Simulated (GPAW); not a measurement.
**BP: plasmons and their dispersion**

What would EELS show for BP at finite q?

Program: GPAW 26.7.0. Level of theory: DFT, LDA, plane-wave PAW (GPAW data sets), scalar-relativistic, RPA, finite momentum transfer. Results are calculated unless marked as measured.

**1. Set-up**

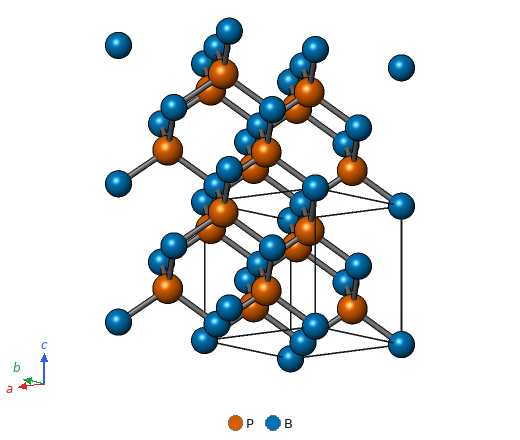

The starting structure, seen from a free direction (phosphorus orange, boron blue). 1×2×2 cells are drawn. This picture shows the conventional cell, with its axes. Bonds to atoms that aren't drawn are left out. Some periodic images of atoms are drawn too.

As a file:

```xyz
2
Lattice="0.0000 2.2690 2.2690 2.2690 0.0000 2.2690 2.2690 2.2690 0.0000" Properties=species:S:1:pos:R:3 pbc="T T T"
P     3.4035    3.4035    3.4035
B     0.0000    0.0000    0.0000
```

**2. Bands for the response**

The response needs many more empty bands than the density does.

This step: DFT, LDA, plane-wave PAW (GPAW data sets), scalar-relativistic, bands at fixed density (GPAW 26.7.0).

nscf.py reads:

```python
from ase.dft.bandgap import bandgap
from gpaw import GPAW, FermiDirac

calc = GPAW('gs.gpw').fixed_density(kpts={'size': (13, 13, 13), 'gamma': True}, nbands=30, convergence={'bands': 24},
                                    occupations=FermiDirac(0.001), txt='nscf.txt')
print('gap (eV)', bandgap(calc, output=None)[0])
print('direct gap (eV)', bandgap(calc, direct=True, output=None)[0])
print('top band over the Fermi level (eV)', min(calc.get_eigenvalues(kpt=k)[23] for k in range(len(calc.get_ibz_k_points()))) - calc.get_fermi_level())
calc.write('full.gpw', mode='all')
```

Started as:

```
OMP_NUM_THREADS=1 python nscf.py
```

Numbers of over 12 decimals in the logs are rounded to 6 here.

Output:

```text
Diagonalizing LCAO Hamiltonian
Converting LCAO to pw mode
convergence criteria:
- Maximum integral of absolute [eigenst]ate change: 4e-08 eV^2 / valence electron
maximum number of iterations: 150

SCF iterations
|iter     |      energy | eigst |  dens |
|iter:   1||             | +3.46 |       |
|iter:   2||             | +1.72 |       |
|iter:   3||             | -0.47 |       |
[...]
|iter:   7||             | -6.05 |       |
|iter:   8||             | -6.90 |       |
|iter:   9||             | -7.55c|       |
SCF steps: 9
  __  _  _
 | _ |_)|_||  |
 |__||  | ||/\| - 26.7.0

Versions:
  Python: 3.12.14
  ASE:    3.29.0
  Numpy:  2.5.5
  Scipy:  1.18.1
  Libxc:  7.0.0

Input parameters:
  mode=PW(ecut=500.0),
  convergence={'bands': 24},
  gpts=array([18, 18, 18]),
  kpts=MonkhorstPack(size=(13, 13, 13), gamma=True),
  maxiter=150,
  nbands=30,
  occupations=Occupations(name='fermi-dirac', width=0.001, fixmagmom=False),
  parallel={},
  xc=XC(name='LDA')

--- standard output ---
gap (eV) 1.203905
direct gap (eV) 3.379134
top band over the Fermi level (eV) 37.816118
```

It took 25 s on 1 thread of Arm Neoverse V2, shared host; peak memory 0.16 GiB.

Read-outs, printed or worked out from the files:

* gap on the k-mesh: 1.204 eV
* direct gap on the mesh: 3.379 eV

**3. Loss at finite momentum**

The inverse dielectric function at finite momentum is what electrons and inelastic X-rays measure.

This step: DFT, LDA, plane-wave PAW (GPAW data sets), scalar-relativistic, RPA, finite momentum transfer (GPAW 26.7.0).

eels.py reads:

```python
import numpy as np
from gpaw.response.df import DielectricFunction

df = DielectricFunction('full.gpw', frequencies={'type': 'nonlinear', 'domega0': 0.03, 'omega2': 8},
                        ecut=50,
                        eta=0.15,
                        nbands=24,
                        txt='df.txt')
for i, q_c in enumerate([[0.0769230769, 0.0000000000, 0.0000000000], [0.1538461538, 0.0000000000, 0.0000000000], [0.2307692308, 0.0000000000, 0.0000000000], [0.3076923077, 0.0000000000, 0.0000000000], [0.3846153846, 0.0000000000, 0.0000000000]]):
    df.get_eels_spectrum(xc='RPA', q_c=np.array(q_c), filename=f'eels_{i}.csv')
```

Started as:

```
OMP_NUM_THREADS=1 python eels.py
```

Output:

```text
Using integrator: PointIntegrator
NonLinearFrequencyDescriptor(from 0.000 to 62.066 eV, 492 points)
Nonperiodic BCs:  [False False False]
Using integrator: PointIntegrator
NonLinearFrequencyDescriptor(from 0.000 to 62.066 eV, 492 points)
Nonperiodic BCs:  [False False False]

Calculating chi0 body with:
    Ground state adapter containing:
    Number of spins: 1
    Number of kpoints: 2197
    Number of irreducible kpoints: 84
    Number of completely occupied states: 4
    Number of partially occupied states: 4

    Linear response parametrization:
    q_c: [0.0769230769, 0.0, 0.0]
    Number of frequency points: 492
    Planewave cutoff: 50.0
    Number of bands: 24
    Number of planewaves: 15
    Broadening (eta): 0.15

Integrating chi0 body.

Symmetries of q_c:
    Direct symmetries (Uq -> q): 6
    Indirect symmetries (TUq -> q): 0
In total 6 allowed symmetries.

455 groups of equivalent kpoints. 79.289941% reduction.

Integral kind: spectral function
```

Run time: 30 s. Hardware: 1 thread; peak memory 0.2 GiB.

Read-outs, printed or worked out from the files:

| Item | Value |
| --- | --- |
| centre of weight of the strongest loss peak in the window | 23.17 eV |

The loss function −Im 1/ε(q,E) has structure finer than the step of the table below, so its rows give means over 5 eV, whole bins alone (the curve runs from 0 to 36 eV). Peaks (eV: height): q = 0.18 Å⁻¹ 23.6: 5.53; q = 0.37 Å⁻¹ 23.4: 4.97; q = 0.55 Å⁻¹ 23.3: 4.75; q = 0.74 Å⁻¹ 23.6: 4.50; q = 0.92 Å⁻¹ 24.2: 3.35.

The momentum lies along (-0.58, 0.58, 0.58). Loss function −Im 1/ε(q,E) against energy loss; means over each step:

| energy loss (eV) | q = 0.18 Å⁻¹ | q = 0.37 Å⁻¹ | q = 0.55 Å⁻¹ | q = 0.74 Å⁻¹ | q = 0.92 Å⁻¹ |
| --- | --- | --- | --- | --- | --- |
| 5 | 0.0297 | 0.0264 | 0.0250 | 0.0244 | 0.0236 |
| 10 | 0.149 | 0.147 | 0.133 | 0.113 | 0.102 |
| 15 | 0.496 | 0.467 | 0.436 | 0.407 | 0.373 |
| 20 | 2.28 | 2.01 | 1.64 | 1.26 | 0.978 |
| 25 | 2.27 | 2.42 | 2.59 | 2.64 | 2.45 |
| 30 | 0.279 | 0.316 | 0.388 | 0.538 | 0.777 |

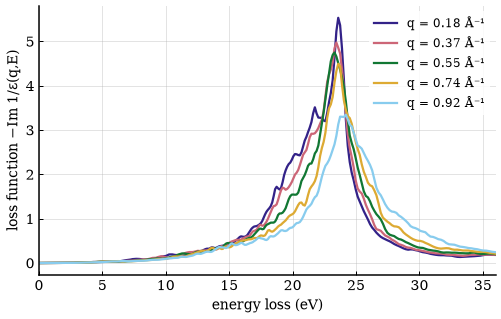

Loss function −Im 1/ε(q,E) against energy loss.

**4. Results**

| Quantity | Value |
| --- | --- |
| centre of weight of the strongest loss peak in the window (loss at finite momentum, q = 0.18 per Å) | 23.2 eV |

In words: At q = 0.18 Å⁻¹ the loss function has distinct maxima near 21.8 eV and 23.6 eV. Loss at finite momentum: the centre of weight of the main loss peak, taken over the points above half height, moves from 23.2 eV at q = 0.18 Å⁻¹ to 24.3 eV at 0.92 Å⁻¹. Heights and fine structure depend on the k-mesh and the broadening typed. The window ends at 36 eV, and stronger loss can lie above it. Excitons are missing, and the LDA gap sets the onset of loss too low as a rule.

[Machine, clock and banner lines and Python warnings are left out of the logs.]

[Logs are printed without paths, hosts, clocks, repeated set-up lines and the standing remarks that a program may print on its own settings, such as how far it seeks lower states.]

[Hosts, paths, dates, database ids (printed as entryN), source tags and the programs' standing remarks are cut or masked in the printed files.]
